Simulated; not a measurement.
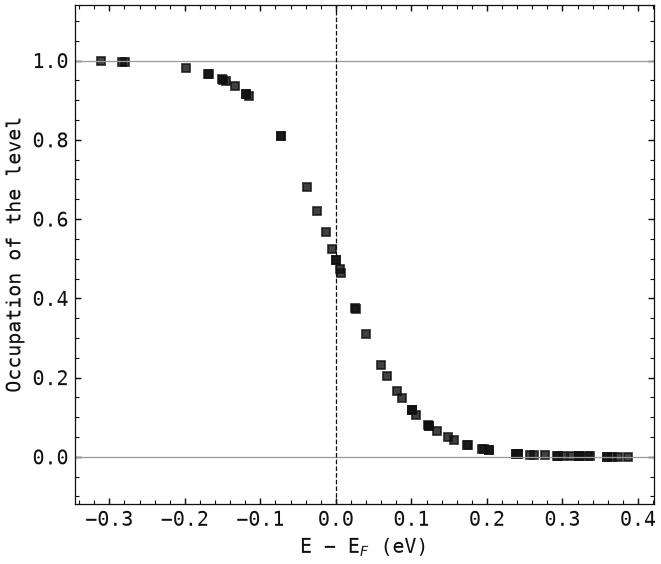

Occupations of the one-electron levels of the k mesh against their energy, from a run on PrB₆, space group Pm-3m, 7 atoms in the cell, with the program.

Question: Name the smearing function and its width.

Answer: Fermi-Dirac smearing with a width of 0.05 eV. The occupations stay between 0 and 1 and have long exponential tails; the slope at the Fermi level is 1/(4 × width).

Timing: the run behind this (7 atoms in its input) took 19 s (wall time) on one thread of Arm Neoverse V2. The host was shared, and the program was a development build.
